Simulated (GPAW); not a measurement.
# How GaN absorbs and reflects light

Aim: the dielectric function of GaN, and the optical constants that follow from it.

Method: DFT, LDA, plane-wave PAW (GPAW data sets), scalar-relativistic, RPA, optical limit, in GPAW 26.7.0.

**1. The starting structure**

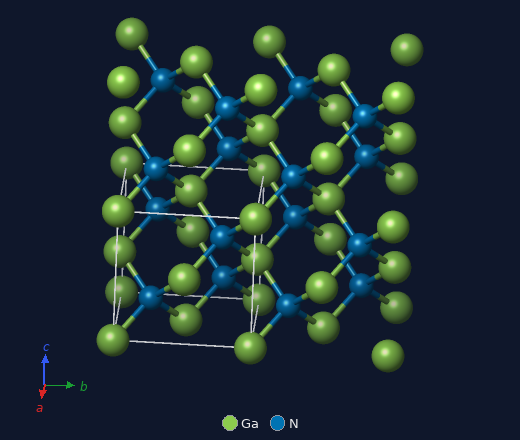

The starting structure, seen slightly off an axis (gallium green, nitrogen blue). 1×2×2 cells are drawn. This picture shows the conventional cell, with its axes. Bonds to atoms that aren't drawn are left out. Some periodic images of atoms are drawn too.

**2. Ground state**

The self-consistent density comes first; it also tells whether there is a gap, which decides the occupations and the need for a Drude term.

This step: DFT, LDA, plane-wave PAW (GPAW data sets), scalar-relativistic, ground state (GPAW 26.7.0).

The input, gs.py:

```python
from ase import Atoms
from ase.dft.bandgap import bandgap
from gpaw import GPAW, PW, FermiDirac

atoms = Atoms(['Ga', 'N'],
              cell=[[0.000000000000, 2.253500607500, 2.253500607500],
                    [2.253500607500, 0.000000000000, 2.253500607500],
                    [2.253500607500, 2.253500607500, 0.000000000000]],
              scaled_positions=[[0.000000000000, 0.000000000000, 0.000000000000],
                                [0.250000000000, 0.250000000000, 0.250000000000]],
              pbc=[True, True, True])
atoms.calc = GPAW(mode=PW(500), xc='LDA', kpts={'size': (9, 9, 9), 'gamma': True},
                  occupations=FermiDirac(0.05), maxiter=150, txt='gs.txt')
print('energy (eV)', atoms.get_potential_energy())
print('Fermi level (eV)', atoms.calc.get_fermi_level())
print('valence electrons', atoms.calc.get_number_of_electrons())
print('gap (eV)', bandgap(atoms.calc, output=None)[0])
print('direct gap (eV)', bandgap(atoms.calc, direct=True, output=None)[0])
atoms.calc.write('gs.gpw')
```

Launch:

```console
> OMP_NUM_THREADS=1 python gs.py
```

Numbers of over 12 decimals in the logs are rounded to 6 here.

The program printed:

```text
__  _  _
 | _ |_)|_||  |
 |__||  | ||/\| - 26.7.0

Versions:
  Python: 3.12.14
  ASE:    3.29.0
  Numpy:  2.5.5
  Scipy:  1.18.1
  Libxc:  7.0.0

Input parameters:
  mode=PW(ecut=500.0),
  kpts=MonkhorstPack(size=(9, 9, 9), gamma=True),
  maxiter=150,
  occupations=Occupations(name='fermi-dirac', width=0.05, fixmagmom=False),
  xc=XC(name='LDA')

Diagonalizing LCAO Hamiltonian
Converting LCAO to pw mode

           N
       Ga

Atoms  # Å, Bohr magnetons
|   | symbol |        x |        y |        z |    initial magnetic moments |
| 0 |     Ga | 0.000000 | 0.000000 | 0.000000 | ( 0.0000,  0.0000,  0.0000) |
| 1 |      N | 1.126750 | 1.126750 | 1.126750 | ( 0.0000,  0.0000,  0.0000) |

Unit cell  # Å
| periodic |        x |        y |        z |  lengths |    angles |
|      yes | 0.000000 | 2.253501 | 2.253501 | 3.186931 | 60.000000 |
|      yes | 2.253501 | 0.000000 | 2.253501 | 3.186931 | 60.000000 |
|      yes | 2.253501 | 2.253501 | 0.000000 | 3.186931 | 60.000000 |

Number of symmetries: 24
Symmetry operations  # r_c * U_cc + t_c -> r_c
|    | kind |            matrix            |
|  0 |  E   |  1, 0, 0,  0, 1, 0,  0, 0, 1 |
|  1 |  σ   |  1, 0, 0,  0, 0, 1,  0, 1, 0 |
|  2 |  σ   |  1, 0,-1,  0, 1,-1,  0, 0,-1 |
|  3 |  C3  |  1, 0,-1,  0, 0,-1,  0, 1,-1 |
|  4 |  C3  |  1,-1, 0,  0,-1, 1,  0,-1, 0 |
|  5 |  σ   |  1,-1, 0,  0,-1, 0,  0,-1, 1 |
|  6 |  σ   |  0, 1, 0,  1, 0, 0,  0, 0, 1 |
|  7 |  C3  |  0, 1, 0,  0, 0, 1,  1, 0, 0 |
|  8 |  C2  |  0, 1,-1,  1, 0,-1,  0, 0,-1 |
|  9 |  S4  |  0, 1,-1,  0, 0,-1,  1, 0,-1 |
| 10 |  C3  |  0, 0, 1,  1, 0, 0,  0, 1, 0 |
| 11 |  σ   |  0, 0, 1,  0, 1, 0,  1, 0, 0 |
| 12 |  S4  |  0, 0,-1,  1, 0,-1,  0, 1,-1 |
| 13 |  C3  |  0, 0,-1,  0, 1,-1,  1, 0,-1 |
| 14 |  S4  |  0,-1, 1,  1,-1, 0,  0,-1, 0 |
| 15 |  C2  |  0,-1, 1,  0,-1, 0,  1,-1, 0 |
| 16 |  C3  |  0,-1, 0,  1,-1, 0,  0,-1, 1 |
| 17 |  S4  |  0,-1, 0,  0,-1, 1,  1,-1, 0 |
| 18 |  S4  | -1, 1, 0, -1, 0, 1, -1, 0, 0 |
| 19 |  C3  | -1, 1, 0, -1, 0, 0, -1, 0, 1 |
| 20 |  C3  | -1, 0, 1, -1, 1, 0, -1, 0, 0 |
| 21 |  S4  | -1, 0, 1, -1, 0, 0, -1, 1, 0 |
| 22 |  σ   | -1, 0, 0, -1, 1, 0, -1, 0, 1 |
| 23 |  C2  | -1, 0, 0, -1, 0, 1, -1, 1, 0 |

BZ-sampling:
  Number of BZ points: 729
  Number of IBZ points: 35

  Monkhorst-Pack size: [9, 9, 9]
  Monkhorst-Pack shift: [0, 0, 0]

K-points  # in reciprocal-cell coordinates
|     |                                coordinates |     weight |
|   0 | (  0.00000000,   0.00000000,   0.00000000) | 0.00137174 |
|   1 | (  0.11111111,   0.11111111,   0.00000000) | 0.00823045 |
|   2 | (  0.11111111,   0.11111111,   0.11111111) | 0.01097394 |
|   3 | (  0.22222222,   0.11111111,   0.11111111) | 0.01646091 |
|   4 | (  0.22222222,   0.22222222,   0.00000000) | 0.00823045 |
|   5 | (  0.22222222,   0.22222222,   0.11111111) | 0.03292181 |
|   6 | (  0.22222222,   0.22222222,   0.22222222) | 0.01097394 |
|   7 | (  0.33333333,   0.22222222,   0.11111111) | 0.03292181 |
|   8 | (  0.33333333,   0.22222222,   0.22222222) | 0.03292181 |
|   9 | (  0.33333333,   0.33333333,  -0.33333333) | 0.01646091 |
| ... |                                            |            |
|  34 | (  0.44444444,   0.44444444,   0.44444444) | 0.01097394 |

Plane wave coefficients: 592
Cutoff: 500.0 eV

Spin-components: 1 (collinear spins)
Bands:           8
Projectors:      10
Spin-degeneracy: 2
Datatype:        complex128

Parallelization:
  kpt:    1
  domain: 1
  band:   1

Density:
  Valence electrons: 8.0
  Components: 1
  Grid points: [18 18 18]
  Charge: 0.0  # |e|

Potential:
  Grid points: [18 18 18]

species:
  Ga:
    name:    Gallium
    id:
    Z:       31.0
    valence: 3
    core:    28
    charge:  0.0  # [|e|]
    compensation charges:
      type: gauss
      rc: 0.37  # [Å]
      lmax: 2
    cutoffs:
      filter: 2.06  # [Å]
      core: 4.17  # [Å]
    projectors
    | kind |    occ | energy [eV] | rcut [Å] |
    |   4s |  2.000 |      -9.167 |    1.164 |
    |   4p |  1.000 |      -2.734 |    1.164 |
    |    s |        |      18.045 |    1.164 |
    |    p |        |      24.478 |    1.164 |
    |    d |        |       0.000 |    1.164 |

    Using partial waves for Ga as LCAO basis

  N:
    name:    Nitrogen
    id:
    Z:       7.0
    valence: 5
    core:    2
    charge:  0.0  # [|e|]
    compensation charges:
      type: gauss
      rc: 0.18  # [Å]
      lmax: 2
    cutoffs:
      filter: 1.11  # [Å]
      core: 0.96  # [Å]
    projectors
    | kind |    occ | energy [eV] | rcut [Å] |
    |   2s |  2.000 |     -18.420 |    0.603 |
    |   2p |  3.000 |      -7.237 |    0.529 |
    |    s |        |       8.791 |    0.603 |
    |    p |        |      19.974 |    0.529 |
    |    d |        |       0.000 |    0.577 |

    Using partial waves for N as LCAO basis

Reference energy: -54278.930546  # eV

eigensolver:
  PPCG
  Converge bands: occupied
  niter=2

density mixing:
  MSR1-Mixer
  Pratt-step length: 0.05
  Maximum mixing coefficient: 0.75
  Old densities: 10
  SVD Regularization: 0.005
  Good broyden scale: 1.0
  Trust region scale: 1.0
  Backstep threshold: 4.0
  History deletion threshold: 6.0
  Fourier metric: weight=20.0, sigma=0.015

occupation numbers:
  Fermi-Dirac:
    width: 0.0500  # eV

poisson solver:
  ecut: 4000.0  # eV

xc functional:
  name: None

convergence criteria:
- Maximum [total energy] change in last 3 cyles: 0.0005 eV / valence electron
- Maximum integral of absolute [dens]ity change: 0.0001 electrons / valence electron
- Maximum integral of absolute [eigenst]ate change: 4e-08 eV^2 / valence electron
maximum number of iterations: 150

SCF iterations
|iter     |      energy | eigst |  dens |
|iter:   1||  -14.846826 | -0.35 |       |
|iter:   2||  -14.429524 | -1.88 | -0.59 |
|iter:   3||  -13.270621 | -0.56 | -0.64 |
|iter:   4||  -13.254697 | -2.94 | -1.31 |
|iter:   5||  -13.249433 | -3.40 | -1.60 |
|iter:   6||  -13.249427 | -5.44 | -2.83 |
|iter:   7||  -13.249430c| -6.25 | -3.20 |
|iter:   8||  -13.249430c| -7.58c| -4.22c|

Converged in 8 steps
SCF loop duration: 3.770 s (0.471 s/step)
Energy contributions relative to reference atoms: (reference = -54278.930546)

Energy contributions:
  Kinetic:          30.024116
  Coulomb:         -25.769475
  Zero:             -0.004749
  External:          0.000000
  Xc:              -17.499321
  Entropy:          -0.000000
  Spinorbit:         0.000000
  ----------------------------
  Free energy:     -13.249430
  Extrapolated:    -13.249430

dipole moment: (-12.687971, -12.687971, -12.687971)  # |e|*Ang

Fermi level: 6.983
Eigenvalues  # (at kpt = [0.000, 0.000, 0.000])
| band index |      eig [eV] | occ [0-2] |
|          0 |        -9.781 |     2.000 |
|          1 |         6.089 |     2.000 |
|          2 |         6.089 |     2.000 |
|          3 |         6.089 |     2.000 |
|          4 |         7.832 |     0.000 |
|          5 |        16.254 |     0.000 |
|          6 |        16.254 |     0.000 |
|          7 |        16.254 |     0.000 |

Gap: 1.743 eV
Transition (v -> c):
  (s=0, k=0, n=3, [0.00, 0.00, 0.00]) -> (s=0, k=0, n=4, [0.00, 0.00, 0.00])
No difference between direct/indirect transitions

--- standard output ---
energy (eV) -13.249430
Fermi level (eV) 6.983383
valence electrons 8.0
gap (eV) 1.743179
direct gap (eV) 1.743179
```

Elapsed: 5.2 s, on 1 thread of Arm Neoverse V1, shared host; peak memory 0.12 GiB.

This step gave:

- energy: -13.25 eV
- Fermi energy: 6.983 eV
- gap on the k-mesh: 1.743 eV
- direct gap on the mesh: 1.743 eV
- electrons: 8

There is a gap, 1.74 eV on this mesh (points off the mesh can give less), so no carriers' term is needed.

**3. Bands for the response**

The response needs many more empty bands than the density does.

This step: DFT, LDA, plane-wave PAW (GPAW data sets), scalar-relativistic, bands at fixed density (GPAW 26.7.0).

The input, nscf.py:

```python
from ase.dft.bandgap import bandgap
from gpaw import GPAW, FermiDirac

calc = GPAW('gs.gpw').fixed_density(kpts={'size': (13, 13, 13), 'gamma': True}, nbands=30, convergence={'bands': 24},
                                    occupations=FermiDirac(0.001), txt='nscf.txt')
print('gap (eV)', bandgap(calc, output=None)[0])
print('direct gap (eV)', bandgap(calc, direct=True, output=None)[0])
print('top band over the Fermi level (eV)', min(calc.get_eigenvalues(kpt=k)[23] for k in range(len(calc.get_ibz_k_points()))) - calc.get_fermi_level())
calc.write('full.gpw', mode='all')
```

Launch:

```console
> OMP_NUM_THREADS=1 python nscf.py
```

The program printed:

```text
Diagonalizing LCAO Hamiltonian
Converting LCAO to pw mode
convergence criteria:
- Maximum integral of absolute [eigenst]ate change: 4e-08 eV^2 / valence electron
maximum number of iterations: 150

SCF iterations
|iter     |      energy | eigst |  dens |
|iter:   1||             | +3.40 |       |
|iter:   2||             | +1.58 |       |
|iter:   3||             | -0.69 |       |
|iter:   4||             | -2.16 |       |
|iter:   5||             | -3.71 |       |
|iter:   6||             | -4.92 |       |
|iter:   7||             | -6.37 |       |
|iter:   8||             | -7.41c|       |
SCF steps: 8
  __  _  _
 | _ |_)|_||  |
 |__||  | ||/\| - 26.7.0

Versions:
  Python: 3.12.14
  ASE:    3.29.0
  Numpy:  2.5.5
  Scipy:  1.18.1
  Libxc:  7.0.0

Input parameters:
  mode=PW(ecut=500.0),
  convergence={'bands': 24},
  gpts=array([18, 18, 18]),
  kpts=MonkhorstPack(size=(13, 13, 13), gamma=True),
  maxiter=150,
  nbands=30,
  occupations=Occupations(name='fermi-dirac', width=0.001, fixmagmom=False),
  parallel={},
  xc=XC(name='LDA')

--- standard output ---
gap (eV) 1.743179
direct gap (eV) 1.743179
top band over the Fermi level (eV) 39.451576
```

Wall time 30 s (1 thread); peak memory 0.16 GiB.

**4. Dielectric function, RPA**

Transitions between filled and empty bands, summed over the zone, give the optical response, so mesh, band count and broadening shape it.

The induced potential is part of this response.

This step: DFT, LDA, plane-wave PAW (GPAW data sets), scalar-relativistic, RPA, optical limit (GPAW 26.7.0).

The input, df.py:

```python
from gpaw.response.df import DielectricFunction

df = DielectricFunction('full.gpw', frequencies={'type': 'nonlinear', 'domega0': 0.03, 'omega2': 8},
                        ecut=50,
                        eta=0.15,
                        nbands=24,
                        txt='df.txt')
for direction in ['x']:
    df.get_dielectric_function(xc='RPA', direction=direction, filename=f'df_{direction}.csv')
```

Launch:

```console
> OMP_NUM_THREADS=1 python df.py
```

The program printed:

```text
Using integrator: PointIntegrator
NonLinearFrequencyDescriptor(from 0.000 to 65.392 eV, 498 points)
Nonperiodic BCs:  [False False False]
Using integrator: PointIntegrator
NonLinearFrequencyDescriptor(from 0.000 to 65.392 eV, 498 points)
Nonperiodic BCs:  [False False False]

Calculating chi0 body with:
    Ground state adapter containing:
    Number of spins: 1
    Number of kpoints: 2197
    Number of irreducible kpoints: 84
    Number of completely occupied states: 4
    Number of partially occupied states: 4

    Linear response parametrization:
    q_c: [0.0, 0.0, 0.0]
    Number of frequency points: 498
    Planewave cutoff: 50.0
    Number of bands: 24
    Number of planewaves: 15
    Broadening (eta): 0.15

Integrating chi0 body.

Symmetries of q_c:
    Direct symmetries (Uq -> q): 24
    Indirect symmetries (TUq -> q): 24
In total 48 allowed symmetries.

84 groups of equivalent kpoints. 96.176604% reduction.

Integral kind: spectral function

Calculating chi0 optical extensions with:
    Ground state adapter containing:
    Number of spins: 1
    Number of kpoints: 2197
    Number of irreducible kpoints: 84
    Number of completely occupied states: 4
    Number of partially occupied states: 4

    Linear response parametrization:
    Number of frequency points: 498
    Planewave cutoff: 50.0
    Number of bands: 24
    Number of planewaves: 15
    Broadening (eta): 0.15
Integrating chi0 head and wings.

Symmetries of q_c:
    Direct symmetries (Uq -> q): 24
    Indirect symmetries (TUq -> q): 24
In total 48 allowed symmetries.

84 groups of equivalent kpoints. 96.176604% reduction.

Integral kind: spectral function wings
```

Wall time 4.8 s (1 thread); peak memory 0.2 GiB.

Numbers from this step:

| Property | Result |
| --- | --- |
| electronic dielectric constant ε∞, mean over x, y and z (by symmetry where fewer were run) | 5.895 |
| main peak of Im epsilon, first axis | 7.097 eV |

Values under the direct gap are tails of Lorentzian lines. The Im ε, E ∥ x by photon energy; read off at these points:

| photon energy (eV) | Im ε, E ∥ x |
| --- | --- |
| 0.00 | 0 |
| 0.50 | 0.0319 |
| 1.00 | 0.0827 |
| 1.50 | 0.312 |
| 2.00 | 0.509 |
| 2.50 | 1.79 |
| 3.00 | 1.53 |
| 3.50 | 2.52 |
| 4.00 | 1.95 |
| 4.50 | 3.07 |
| 5.00 | 2.95 |
| 5.50 | 4.77 |
| 6.00 | 7.30 |
| 6.07 | 7.47 |
| 6.50 | 7.11 |
| 7.00 | 7.90 |
| 7.10 | 8.04 |
| 7.50 | 6.46 |
| 8.00 | 5.40 |
| 8.50 | 2.99 |
| 9.00 | 5.64 |
| 9.50 | 5.59 |
| 10.00 | 4.38 |
| 10.50 | 3.81 |
| 11.00 | 4.41 |
| 11.50 | 4.99 |
| 11.71 | 5.31 |
| 12.00 | 4.98 |
| 12.50 | 3.47 |
| 13.00 | 3.03 |
| 13.50 | 2.14 |

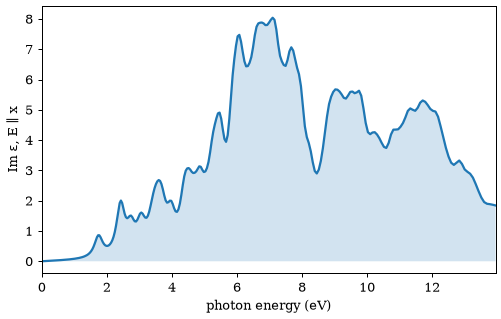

Im ε, E ∥ x, plotted against photon energy.

Table of Re ε, E ∥ x by photon energy:

| photon energy (eV) | Re ε, E ∥ x |
| --- | --- |
| 0 | 5.89 |
| 1 | 6.12 |
| 2 | 6.53 |
| 3 | 6.58 |
| 4 | 6.21 |
| 5 | 7.03 |
| 6 | 6.95 |
| 7 | 3.24 |
| 8 | -0.512 |
| 9 | 2.10 |
| 10 | -0.203 |
| 11 | 0.764 |
| 12 | -1.20 |
| 13 | -1.91 |

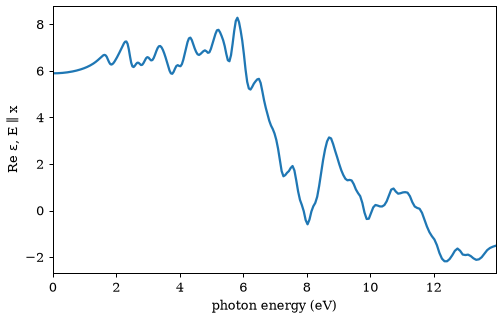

Re ε, E ∥ x, plotted against photon energy.

Table of refractive index n and extinction k by photon energy:

| photon energy (eV) | n | k |
| --- | --- | --- |
| 0 | 2.43 | 0 |
| 1 | 2.47 | 0.0167 |
| 2 | 2.56 | 0.0995 |
| 3 | 2.58 | 0.296 |
| 4 | 2.52 | 0.387 |
| 5 | 2.71 | 0.546 |
| 6 | 2.92 | 1.25 |
| 7 | 2.43 | 1.63 |
| 8 | 1.57 | 1.72 |
| 9 | 2.02 | 1.40 |
| 10 | 1.45 | 1.51 |
| 11 | 1.62 | 1.36 |
| 12 | 1.40 | 1.78 |
| 13 | 0.915 | 1.66 |

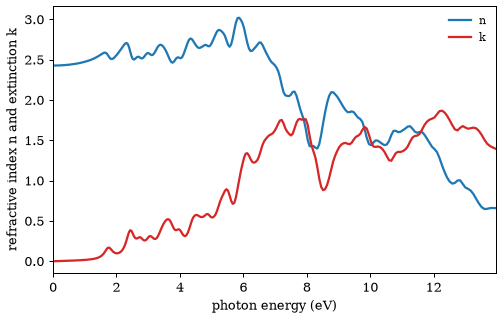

Refractive index n and extinction k, plotted against photon energy.

The Im ε, E ∥ x has structure finer than the step of the table below, so its rows give means over 1 eV, whole bins alone (the curve runs from 0 to 14.0 eV). Peaks (eV: height): without local fields 7.1: 8.59, 9.0: 7.50, 11.3: 6.15; with local fields 3.6: 2.68, 5.5: 4.91, 6.1: 7.47, 7.1: 8.04, 9.0: 5.67, 11.7: 5.31.

Values under the direct gap are tails of Lorentzian lines. The Im ε, E ∥ x by photon energy; means over each step:

| photon energy (eV) | without local fields | with local fields |
| --- | --- | --- |
| 1 | 0.103 | 0.105 |
| 2 | 0.862 | 0.889 |
| 3 | 1.54 | 1.61 |
| 4 | 2.14 | 2.25 |
| 5 | 3.37 | 3.52 |
| 6 | 6.04 | 6.03 |
| 7 | 7.95 | 7.52 |
| 8 | 5.67 | 5.16 |
| 9 | 6.52 | 5.01 |
| 10 | 5.88 | 4.74 |
| 11 | 5.56 | 4.47 |
| 12 | 4.60 | 4.78 |
| 13 | 2.53 | 2.97 |

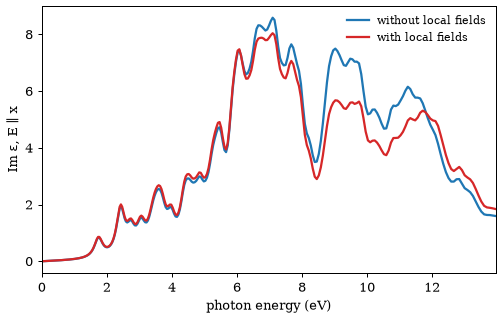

Im ε, E ∥ x against photon energy.

The reflectivity at normal incidence, E ∥ x has structure finer than the step of the table below, so its rows give means over 0.5 eV, whole bins alone (the curve runs from 0 to 14.0 eV). Peaks (eV: height): 7.97: 34.9, 9.89: 32.8, 12.42: 44.0, 13.51: 48.9.

The reflectivity at normal incidence, E ∥ x by photon energy; means over each step:

| photon energy (eV) | reflectivity at normal incidence, E ∥ x (%) |
| --- | --- |
| 0.5 | 17.5 |
| 1.0 | 18.0 |
| 1.5 | 19.2 |
| 2.0 | 19.5 |
| 2.5 | 20.1 |
| 3.0 | 19.7 |
| 3.5 | 21.1 |
| 4.0 | 19.9 |
| 4.5 | 22.6 |
| 5.0 | 23.6 |
| 5.5 | 25.6 |
| 6.0 | 29.8 |
| 6.5 | 30.1 |
| 7.0 | 32.8 |
| 7.5 | 31.7 |
| 8.0 | 32.0 |
| 8.5 | 19.1 |
| 9.0 | 26.4 |
| 9.5 | 29.1 |
| 10.0 | 30.0 |
| 10.5 | 25.2 |
| 11.0 | 26.0 |
| 11.5 | 31.0 |
| 12.0 | 37.8 |
| 12.5 | 42.6 |
| 13.0 | 42.6 |
| 13.5 | 47.4 |

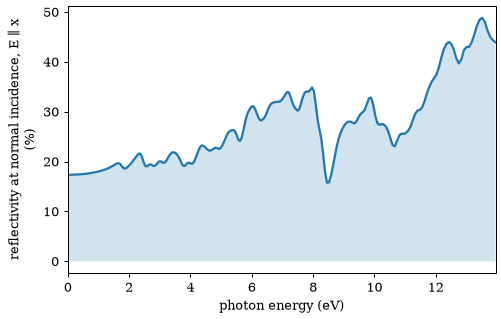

Reflectivity at normal incidence, E ∥ x, plotted against photon energy.

Optical constants at common wavelengths, from n + ik = √ε:

| wavelength (nm) | n | k | R (%) | 1/α |
| --- | --- | --- | --- | --- |
| 1550 | 2.46 | 0.012 | 17.8 | 11 µm |
| 1064 | 2.49 | 0.023 | 18.3 | 3.7 µm |
| 800 | 2.58 | 0.076 | 19.5 | 836 nm |
| 633 | 2.54 | 0.103 | 19.0 | 489 nm |
| 450 | 2.52 | 0.296 | 19.3 | 121 nm |
| 365 | 2.68 | 0.392 | 21.8 | 74 nm |
| 308 | 2.52 | 0.375 | 19.5 | 65 nm |

Below the direct gap, k and the depth come from the tails of the Lorentzian lines, not from transitions.

Rows near the edge hang on the gap, which this functional as a rule makes too small, and phonon-assisted absorption is left out.

**5. Results**

| Item | Value |
| --- | --- |
| electronic dielectric constant ε∞, mean over x, y and z (by symmetry where fewer were run) (RPA) | 5.89 |
| main peak of Im epsilon, first axis | 7.10 eV |

What this shows: At this level (LDA, RPA) GaN has ε∞ = 5.89 and n = 2.46 at 1550 nm, and Im ε peaks at 7.1 eV. On the mesh the gap is 1.74 eV and the least direct gap 1.74 eV. Local fields change the static value along x from 6.09 to 5.89 (-3 %). Distinct maxima of Im ε, read by a parabola through the highest points, lie at 6.06 eV (7.5), 7.10 eV (8.0), 7.67 eV (7.1) and 9.05 eV (5.7). Excitons and phonon-assisted transitions are missing; LDA gaps are as a rule too small, which pulls the onset down and ε∞ up. The sum runs over mesh points, so small or evenly spaced maxima can still be ripples of the mesh.

[Machine, clock and banner lines and Python warnings are left out of the logs.]

[Logs are printed without paths, hosts, clocks, repeated set-up lines and the standing remarks that a program may print on its own settings, such as how far it seeks lower states.]

[Hosts, paths, dates, database ids (printed as entryN), source tags and the programs' standing remarks are cut or masked in the printed files.]
